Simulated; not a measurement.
# TiO₂: from ε₂ to the dielectric constant ε∞

Anatase (TiO₂), space group I4₁/amd (No. 141), with a = 3.784 Å and c = 9.515 Å. The response was computed with r²SCAN, from independent transitions between the bands, on a mesh of 10 × 10 × 10 k-points with the bands interpolated in between, with Gaussian lines of 0.17 eV full width. The field points across the optic axis.

By the Kramers–Kronig relation, ε₂ at all energies fixes ε₁ at zero, which with the ions held still is ε∞.

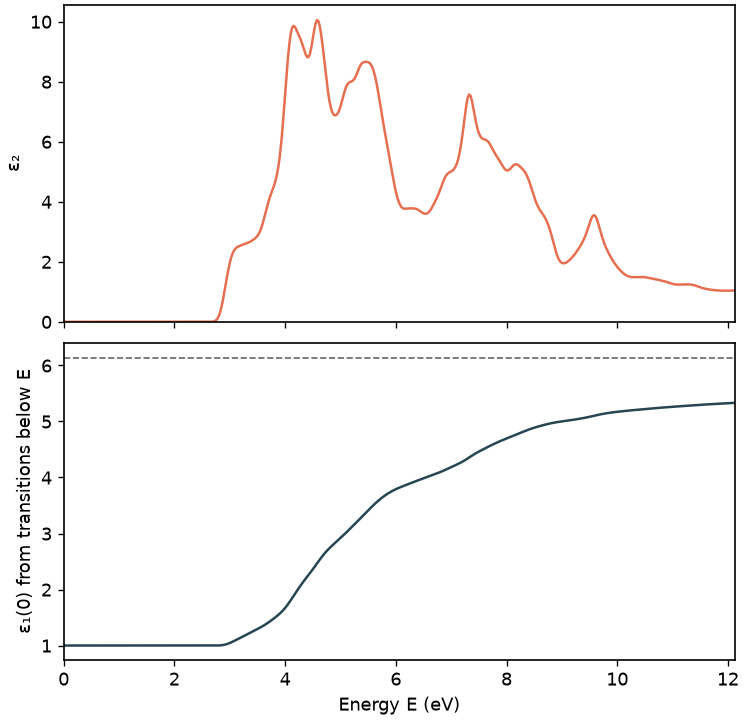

The lower curve adds up the transitions by ε₁(0) = 1 + (2/π) ∫ ε₂(E)/E dE, from zero to the energy on the axis. The dashed line marks where the run's own curve of ε₁ starts, 6.14. Half of what exceeds 1 is reached at 5.7 eV; transitions above 8 eV add 1.44. The integral ends at 5.33; the missing 0.81 belongs to transitions beyond the plot. Weighted with E instead of 1/E, the same integral counts electrons: up to 12 eV it comes to 4.0 electrons for each TiO₂.

Without local fields ε∞ as a rule comes out larger than with them. The attraction between electron and hole is left out; it would move strength to lower energies. r²SCAN as a rule gives too small a gap, and with it too large a dielectric constant.

Cost of the run (SCF, optical response and bands, r2SCAN, TiO2, 6 atoms, k-mesh 8×8×8, cutoff 500 eV, dense mesh 10×10×10): 82 s of wall time on 4 threads of Arm Neoverse V1, shared host.
